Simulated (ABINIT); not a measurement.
# A GW run on ZrSe2 (P-3m1) in ABINIT, with inputs changed

What do changed inputs do to GW on ZrSe2 (P-3m1)?

Method: PBE and many-body steps on it, plane waves, in ABINIT 10.8.3.

## Step 1: The starting structure

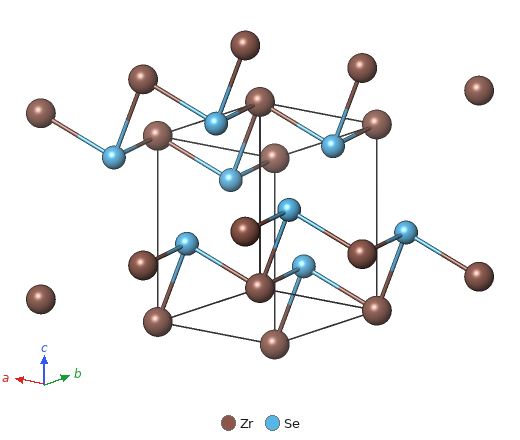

The cell as given, from a free direction (zirconium brown, selenium blue). 2×2×1 cells are drawn. Bonds to atoms that aren't drawn are left out. Some periodic images of atoms are drawn too.

 The runs that relaxed it are not among those shown.

## Step 2: Screening, 3×3×2 mesh, 122 bands, screening to 136.1 eV

This step: ABINIT 10.8.3; RPA screening on PBE, plane waves, norm-conserving pseudopotentials.

The RPA dielectric matrix is built and inverted for each q.

File run.abi:

```
acell 3*1.0 Angstrom
rprim 
  3.765999999623 0.000000000087 0.000000000000
  -1.882999999887 3.261451670282 0.000000000000
  0.000000000000 0.000000000000 6.150000000000
ntypat 2
znucl 40 34
natom 3
typat 1 2 2
xred 
  -0.000000000000 -0.000000000000 0.000000000000
  0.666666666667 0.333333333333 0.741954167904
  0.333333333333 0.666666666667 0.258045832096
pp_dirpath "pseudos"
pseudos "Zr.upf, Se.upf"
ecut 39
ngkpt 3 3 2
nshiftk 1
shiftk 0 0 0
kptopt 1
chksymbreak 0
istwfk *1
occopt 1
irdwfk 1
optdriver 3
nband 122
ecuteps 5
inclvkb 2
awtr 1
symchi 1
indata_prefix "in"
outdata_prefix "out"
tmpdata_prefix "tmp"
```

Started as:

```console
> OMP_NUM_THREADS=1 mpirun -n 8 abinit run.abi > log
```

The log of the run:

```text
.Version 10.8.3 of ABINIT. v10.8.2 released Aug 2026.

 Symmetries : space group P-3 m 1 (#164); Bravais hP (primitive hexag.)
[... echo of the input left out ...]
== DATASET  1 ==================================================================
-   mpi_nproc: 8, omp_nthreads: 1 (-1 if OMP is not activated)

--- !DatasetInfo
iteration_state: {dtset: 1, }
dimensions: {natom: 3, nkpt: 6, mband: 122, nsppol: 1, nspinor: 1, nspden: 1, mpw: 5958, }
cutoff_energies: {ecut:  39.0, pawecutdg:  -1.0, }
electrons: {nelect:   4.40000000E+01, charge:   0.00000000E+00, occopt:   1.00000000E+00, tsmear:   1.00000000E-02, }

 SCREENING: Calculation of the susceptibility and dielectric matrices

 Based on a program developped by R.W. Godby, V. Olevano, G. Onida, and L. Reining.
 Incorporated in ABINIT by V. Olevano, G.-M. Rignanese, and M. Torrent.
.Using double precision arithmetic ; gwpc =  8

[... cell and pseudopotentials left out ...]
--------------------------------------------------------------------------------

 ==== K-mesh for the wavefunctions ====
 Number of points in the irreducible wedge :     6
[... list of points left out ...]
 Together with 12 symmetry operations and time-reversal symmetry
 yields    18 points in the full Brillouin Zone.

 ==== Q-mesh for the screening function ====
 Number of points in the irreducible wedge :     6
[... list of points left out ...]
 Together with 12 symmetry operations and time-reversal symmetry
 yields    18 points in the full Brillouin Zone.

 setmesh: FFT mesh size selected  =    24x   24x   45
          total number of points  =        25920

 vcoul_init : cutoff-mode = AUXILIARY_FUNCTION
 q-points for optical limit:   1
     1)      0.000010    0.000020    0.000030

- screening: taking advantage of time-reversal symmetry
- Maximum band index for partially occupied states nbvw = 22
- Remaining bands to be divided among processors   nbcw = 100
- Number of bands treated by each node ~12

 Number of electrons calculated from density =   44.0000; Expected =   44.0000
 average of density, n =  0.086316
 r_s =    1.4037
 omega_plasma =   28.3400 [eV]

 calculating chi0 at frequencies [eV] :
  1    0.000000E+00    0.000000E+00
  2    0.000000E+00    2.834004E+01

--------------------------------------------------------------------------------
  q-point number  1        q = ( 0.000000, 0.000000, 0.000000) [r.l.u.]
--------------------------------------------------------------------------------
[... chi0 elements left out ...]
 For q-point:  0.000010 0.000020 0.000030
  dielectric constant =  33.1629
  dielectric constant without local fields =  38.2624

  Average fulfillment of the sum rule on Im[epsilon] for q-point    1 :     57.37  [%]
[... wings left out ...]
  q-point number  2        q = ( 0.333333, 0.000000, 0.000000) [r.l.u.]
--------------------------------------------------------------------------------
[... chi0 elements left out ...]
  Average fulfillment of the sum rule on Im[epsilon] for q-point    2 :     61.15  [%]

 [... 4 further q-points ...]
```

Run time: 17 s. Hardware: 8 MPI ranks of Arm Neoverse V2, shared host; peak memory 1.4 GiB.

This step gave:

- ε∞ with local fields, on this mesh, along the program's q direction: 33.16
- the same without local fields: 38.26
- plasma frequency: 28.34 eV
- plane waves in the screening matrix: 287

Local fields lower ε∞ by 13 %. On a Γ-centred mesh this coarse the value itself is usually too large, while a short band sum pulls it down.

## Step 3: Base

The self-energy is evaluated for the states that the input lists, and the levels follow from it, in one-shot runs by the linearised quasiparticle equation.

This step: G0W0 on PBE, plane waves, norm-conserving pseudopotentials.

run.abi, as its differences from that of step 2:

```diff
@@ -24,8 +24,17 @@
 irdwfk 1
-optdriver 3
+optdriver 4
 nband 122
+gwcalctyp 0
+ecutsigx 39
+symsigma 1
+nkptgw 2
+kptgw 
+  0.0000000000 0.0000000000 0.0000000000
+  0.3333333333 0.0000000000 0.5000000000
+bdgw 
+  20 24
+  21 24
 ecuteps 5
-inclvkb 2
-awtr 1
-symchi 1
+irdscr 1
+ppmodel 1
 indata_prefix "in"
```

The log of the run:

```text
.Version 10.8.3 of ABINIT. v10.8.2 released Aug 2026.

 Symmetries : space group P-3 m 1 (#164); Bravais hP (primitive hexag.)
[... echo of the input left out ...]
== DATASET  1 ==================================================================
-   mpi_nproc: 8, omp_nthreads: 1 (-1 if OMP is not activated)

--- !DatasetInfo
iteration_state: {dtset: 1, }
dimensions: {natom: 3, nkpt: 6, mband: 122, nsppol: 1, nspinor: 1, nspden: 1, mpw: 5958, }
cutoff_energies: {ecut:  39.0, pawecutdg:  -1.0, }
electrons: {nelect:   4.40000000E+01, charge:   0.00000000E+00, occopt:   1.00000000E+00, tsmear:   1.00000000E-02, }

 SIGMA: Calculation of the GW corrections

 Based on a program developped by R.W. Godby, V. Olevano, G. Onida, and L. Reining.
 Incorporated in ABINIT by V. Olevano, G.-M. Rignanese, and M. Torrent.
.Using double precision arithmetic ; gwpc =  8

[... cell and pseudopotentials left out ...]
--------------------------------------------------------------------------------

 ==== K-mesh for the wavefunctions ====
 Number of points in the irreducible wedge :     6
[... list of points left out ...]
 Together with 12 symmetry operations and time-reversal symmetry
 yields    18 points in the full Brillouin Zone.

 ==== Q-mesh for screening function ====
 Number of points in the irreducible wedge :     6
[... list of points left out ...]
 Together with 12 symmetry operations and time-reversal symmetry
 yields    18 points in the full Brillouin Zone.

 vcoul_init : cutoff-mode = AUXILIARY_FUNCTION
 q-points for optical limit:   1
     1)      0.000010    0.000020    0.000030
 setmesh: FFT mesh size selected  =    36x   36x   72
          total number of points  =        93312

 Number of electrons calculated from density =   44.0000; Expected =   44.0000
 average of density, n =  0.086316
 r_s =    1.4037
 omega_plasma =   28.3400 [eV]

 === KS Band Gaps ===
  >>>> For spin  1
   Minimum direct gap =   1.0175 [eV], located at k-point      :   0.0000  0.0000  0.0000
   Fundamental gap    =   0.4718 [eV], Top of valence bands at :   0.0000  0.0000  0.0000
                                       Bottom of conduction at :   0.3333  0.0000  0.5000
 SIGMA fundamental parameters:
 PLASMON POLE MODEL  1
 number of plane-waves for SigmaX                 5907
 number of plane-waves for SigmaC and W            287
 number of plane-waves for wavefunctions          5907
 number of bands                                   122
 number of independent spin polarizations            1
 number of spinorial components                      1
 number of k-points in IBZ                           6
 number of q-points in IBZ                           6
 number of symmetry operations                      12
 number of k-points in BZ                           18
 number of q-points in BZ                           18
 number of frequencies for dSigma/dE                 9
 frequency step for dSigma/dE [eV]                0.25
 number of omega for Sigma on real axis              0
 max omega for Sigma on real axis  [eV]           0.00
 zcut for avoiding poles [eV]                     0.10

 EPSILON^-1 parameters (SCR file):
 dimension of the eps^-1 matrix on file            287
 dimension of the eps^-1 matrix used               287
 number of plane-waves for wavefunctions          5907
 number of bands                                   122
 number of q-points in IBZ                           6
 number of frequencies                               2
 number of real frequencies                          1
 number of imag frequencies                          1

 matrix elements of self-energy operator (all in [eV])

 Perturbative Calculation

--- !SelfEnergy_ee
iteration_state: {dtset: 1, }
kpoint     : [   0.000,    0.000,    0.000, ]
spin       : 1
KS_gap     :    1.017
QP_gap     :    2.559
Delta_QP_KS:    1.541
data: !SigmaeeData |
     Band     E0 <VxcDFT>   SigX SigC(E0)      Z dSigC/dE  Sig(E)    E-E0       E
       20   5.323 -14.283 -17.553   2.149   0.789  -0.268 -15.168  -0.885   4.438
       21   5.323 -14.283 -17.553   2.149   0.789  -0.268 -15.168  -0.885   4.438
       22   5.361 -14.154 -17.165   1.962   0.789  -0.267 -14.982  -0.827   4.534
       23   6.379 -13.953  -8.204  -4.835   0.782  -0.280 -13.239   0.714   7.093
       24   6.379 -13.953  -8.204  -4.835   0.782  -0.280 -13.239   0.714   7.093

--- !SelfEnergy_ee
iteration_state: {dtset: 1, }
kpoint     : [   0.333,    0.000,    0.500, ]
spin       : 1
KS_gap     :    1.575
QP_gap     :    2.773
Delta_QP_KS:    1.198
data: !SigmaeeData |
     Band     E0 <VxcDFT>   SigX SigC(E0)      Z dSigC/dE  Sig(E)    E-E0       E
       21   4.146 -13.339 -16.552   2.206   0.785  -0.274 -14.129  -0.790   3.355
       22   4.258 -13.675 -16.777   2.133   0.785  -0.273 -14.436  -0.761   3.496
       23   5.833 -13.008  -8.243  -4.211   0.788  -0.269 -12.572   0.436   6.269
       24   7.752 -14.875  -8.837  -5.151   0.771  -0.296 -14.191   0.684   8.436

== END DATASET(S) ==============================================================
================================================================================

 -outvars: echo values of variables after computation  --------
           etotal      0.0000000000E+00
            nband         122
             nkpt           6
          spgroup         164
 [... the other variables as echoed above ...]

 Calculation completed.
```

Wall time 7.1 s (8 MPI ranks); peak memory 1.3 GiB; 56 s of CPU time.

This step gave:

```yaml
g0w0_gap_on_the_points_computed: 1.735 eV
starting_gap_on_the_mesh: 0.4716 eV
k_of_the_valence_top: 0, 0, 0
k_of_the_conduction_bottom: 0.3333, 0, 0.5
z_at_the_valence_top: 0.789
z_at_the_conduction_bottom: 0.788
least_direct_g0w0_gap_on_the_computed_points: 2.559 eV
```

The gap on the mesh goes from 0.47 eV to 1.74 eV, a correction of +1.26 eV.

## Step 4: Scissors in G

run.abi, as its differences from that of step 3:

```diff
@@ -39,2 +39,3 @@
 ppmodel 1
+mbpt_sciss 1.0 eV
 indata_prefix "in"
```

The log of the run:

```text
.Version 10.8.3 of ABINIT. v10.8.2 released Aug 2026.

 Symmetries : space group P-3 m 1 (#164); Bravais hP (primitive hexag.)
[... echo of the input left out ...]
== DATASET  1 ==================================================================
-   mpi_nproc: 8, omp_nthreads: 1 (-1 if OMP is not activated)

--- !DatasetInfo
iteration_state: {dtset: 1, }
dimensions: {natom: 3, nkpt: 6, mband: 122, nsppol: 1, nspinor: 1, nspden: 1, mpw: 5958, }
cutoff_energies: {ecut:  39.0, pawecutdg:  -1.0, }
electrons: {nelect:   4.40000000E+01, charge:   0.00000000E+00, occopt:   1.00000000E+00, tsmear:   1.00000000E-02, }

 SIGMA: Calculation of the GW corrections

 Based on a program developped by R.W. Godby, V. Olevano, G. Onida, and L. Reining.
 Incorporated in ABINIT by V. Olevano, G.-M. Rignanese, and M. Torrent.
.Using double precision arithmetic ; gwpc =  8

[... cell and pseudopotentials left out ...]
--------------------------------------------------------------------------------

 ==== K-mesh for the wavefunctions ====
 Number of points in the irreducible wedge :     6
[... list of points left out ...]
 Together with 12 symmetry operations and time-reversal symmetry
 yields    18 points in the full Brillouin Zone.

 ==== Q-mesh for screening function ====
 Number of points in the irreducible wedge :     6
[... list of points left out ...]
 Together with 12 symmetry operations and time-reversal symmetry
 yields    18 points in the full Brillouin Zone.

 vcoul_init : cutoff-mode = AUXILIARY_FUNCTION
 q-points for optical limit:   1
     1)      0.000010    0.000020    0.000030
 setmesh: FFT mesh size selected  =    36x   36x   72
          total number of points  =        93312

 Number of electrons calculated from density =   44.0000; Expected =   44.0000
[...]
max omega for Sigma on real axis  [eV]           0.00
 zcut for avoiding poles [eV]                     0.10
 scissor energy [eV]                              1.00

 EPSILON^-1 parameters (SCR file):
 dimension of the eps^-1 matrix on file            287
 dimension of the eps^-1 matrix used               287
 number of plane-waves for wavefunctions          5907
 number of bands                                   122
 number of q-points in IBZ                           6
 number of frequencies                               2
 number of real frequencies                          1
 number of imag frequencies                          1

 matrix elements of self-energy operator (all in [eV])

 Perturbative Calculation

--- !SelfEnergy_ee
iteration_state: {dtset: 1, }
kpoint     : [   0.000,    0.000,    0.000, ]
spin       : 1
KS_gap     :    1.017
QP_gap     :    2.698
Delta_QP_KS:    1.680
data: !SigmaeeData |
     Band     E0 <VxcDFT>   SigX SigC(E0)      Z dSigC/dE  Sig(E)    E-E0       E
       20   5.323 -14.283 -17.553   2.214   0.791  -0.264 -15.119  -0.836   4.486
       21   5.323 -14.283 -17.553   2.214   0.791  -0.264 -15.119  -0.836   4.486
       22   5.361 -14.154 -17.165   2.032   0.792  -0.263 -14.930  -0.775   4.586
[...]
--- !SelfEnergy_ee
iteration_state: {dtset: 1, }
kpoint     : [   0.333,    0.000,    0.500, ]
spin       : 1
KS_gap     :    1.575
QP_gap     :    2.900
Delta_QP_KS:    1.325
data: !SigmaeeData |
     Band     E0 <VxcDFT>   SigX SigC(E0)      Z dSigC/dE  Sig(E)    E-E0       E
[...]
23   5.833 -13.008  -8.243  -4.255   0.790  -0.265 -12.396   0.612   6.445
       24   7.752 -14.875  -8.837  -5.182   0.773  -0.294 -13.987   0.888   8.640

== END DATASET(S) ==============================================================
================================================================================

 -outvars: echo values of variables after computation  --------
           etotal      0.0000000000E+00
            nband         122
             nkpt           6
          spgroup         164
 [... the other variables as echoed above ...]

 Calculation completed.
```

The job ended after 7.1 s (8 MPI ranks; peak memory 1.3 GiB; 56 s of CPU time).

This step gave:

| Property | Result |
| --- | --- |
| G0W0 gap on the points computed | 1.859 eV |
| starting gap on the mesh | 0.4716 eV |
| k of the valence top | 0, 0, 0 |
| k of the conduction bottom | 0.3333, 0, 0.5 |
| Z at the valence top | 0.792 |
| Z at the conduction bottom | 0.79 |
| least direct G0W0 gap on the computed points | 2.698 eV |

## Step 5: Fewer bands in the self-energy

run.abi, as its differences from that of step 4:

```diff
@@ -25,3 +25,3 @@
 optdriver 4
-nband 122
+nband 42
 gwcalctyp 0
@@ -39,3 +39,2 @@
 ppmodel 1
-mbpt_sciss 1.0 eV
 indata_prefix "in"
```

The log of the run:

```text
.Version 10.8.3 of ABINIT. v10.8.2 released Aug 2026.

 Symmetries : space group P-3 m 1 (#164); Bravais hP (primitive hexag.)
[... echo of the input left out ...]
== DATASET  1 ==================================================================
-   mpi_nproc: 8, omp_nthreads: 1 (-1 if OMP is not activated)

--- !DatasetInfo
iteration_state: {dtset: 1, }
dimensions: {natom: 3, nkpt: 6, mband: 42, nsppol: 1, nspinor: 1, nspden: 1, mpw: 5958, }
cutoff_energies: {ecut:  39.0, pawecutdg:  -1.0, }
electrons: {nelect:   4.40000000E+01, charge:   0.00000000E+00, occopt:   1.00000000E+00, tsmear:   1.00000000E-02, }

 SIGMA: Calculation of the GW corrections

 Based on a program developped by R.W. Godby, V. Olevano, G. Onida, and L. Reining.
 Incorporated in ABINIT by V. Olevano, G.-M. Rignanese, and M. Torrent.
.Using double precision arithmetic ; gwpc =  8

[... cell and pseudopotentials left out ...]
--------------------------------------------------------------------------------

 ==== K-mesh for the wavefunctions ====
 Number of points in the irreducible wedge :     6
[... list of points left out ...]
 Together with 12 symmetry operations and time-reversal symmetry
 yields    18 points in the full Brillouin Zone.

 ==== Q-mesh for screening function ====
 Number of points in the irreducible wedge :     6
[... list of points left out ...]
 Together with 12 symmetry operations and time-reversal symmetry
 yields    18 points in the full Brillouin Zone.

 vcoul_init : cutoff-mode = AUXILIARY_FUNCTION
 q-points for optical limit:   1
     1)      0.000010    0.000020    0.000030
 setmesh: FFT mesh size selected  =    36x   36x   72
          total number of points  =        93312

 Number of electrons calculated from density =   44.0000; Expected =   44.0000
[...]
number of omega for Sigma on real axis              0
 max omega for Sigma on real axis  [eV]           0.00
 zcut for avoiding poles [eV]                     0.10

 EPSILON^-1 parameters (SCR file):
 dimension of the eps^-1 matrix on file            287
 dimension of the eps^-1 matrix used               287
 number of plane-waves for wavefunctions          5907
 number of bands                                   122
 number of q-points in IBZ                           6
 number of frequencies                               2
 number of real frequencies                          1
 number of imag frequencies                          1

 matrix elements of self-energy operator (all in [eV])

 Perturbative Calculation

--- !SelfEnergy_ee
iteration_state: {dtset: 1, }
kpoint     : [   0.000,    0.000,    0.000, ]
spin       : 1
KS_gap     :    1.017
QP_gap     :    2.576
Delta_QP_KS:    1.558
data: !SigmaeeData |
     Band     E0 <VxcDFT>   SigX SigC(E0)      Z dSigC/dE  Sig(E)    E-E0       E
       20   5.323 -14.283 -17.553   3.154   0.800  -0.250 -14.376  -0.093   5.229
       21   5.323 -14.283 -17.553   3.154   0.800  -0.250 -14.376  -0.093   5.229
       22   5.361 -14.154 -17.165   2.953   0.800  -0.251 -14.201  -0.047   5.315
[...]
--- !SelfEnergy_ee
iteration_state: {dtset: 1, }
kpoint     : [   0.333,    0.000,    0.500, ]
spin       : 1
KS_gap     :    1.575
QP_gap     :    2.793
Delta_QP_KS:    1.218
data: !SigmaeeData |
     Band     E0 <VxcDFT>   SigX SigC(E0)      Z dSigC/dE  Sig(E)    E-E0       E
[...]
23   5.833 -13.008  -8.243  -3.295   0.798  -0.253 -11.835   1.173   7.006
       24   7.752 -14.875  -8.837  -4.062   0.783  -0.278 -13.329   1.546   9.298

== END DATASET(S) ==============================================================
================================================================================

 -outvars: echo values of variables after computation  --------
           etotal      0.0000000000E+00
            nband          42
             nkpt           6
          spgroup         164
 [... the other variables as echoed above ...]

 Calculation completed.
```

Wall time 4.5 s (8 MPI ranks); peak memory 1.1 GiB; 35 s of CPU time.

Numbers from this step:

```yaml
g0w0_gap_on_the_points_computed: 1.691 eV
starting_gap_on_the_mesh: 0.4716 eV
k_of_the_valence_top: 0, 0, 0
k_of_the_conduction_bottom: 0.3333, 0, 0.5
z_at_the_valence_top: 0.8
z_at_the_conduction_bottom: 0.798
least_direct_g0w0_gap_on_the_computed_points: 2.575 eV
```

(Part 1 of 2 ends here.)

[Paths, hosts, dates, memory and timing lines, banners, echoed tables and standing remarks are left out of the program output.]

[Logs are printed without paths, hosts, clocks, repeated set-up lines and the standing remarks that a program may print on its own settings, such as how far it seeks lower states.]

[Runs of the session that timed out or met a known fault of the program may be left out.]

[Hosts, paths, dates, database ids (printed as entryN), source tags and the programs' standing remarks are cut or masked in the printed files.]

[G0W0 gaps are taken among the corrected bands and points alone; a level outside them can change the order at an edge.]

[Where the unnamed code stands beside ABINIT at settings called matched, ABINIT's density can come from a denser mesh and the files from another edition; pairs whose starting gaps differed by over 0.03 eV were left out, so agreement reads better than it is.]
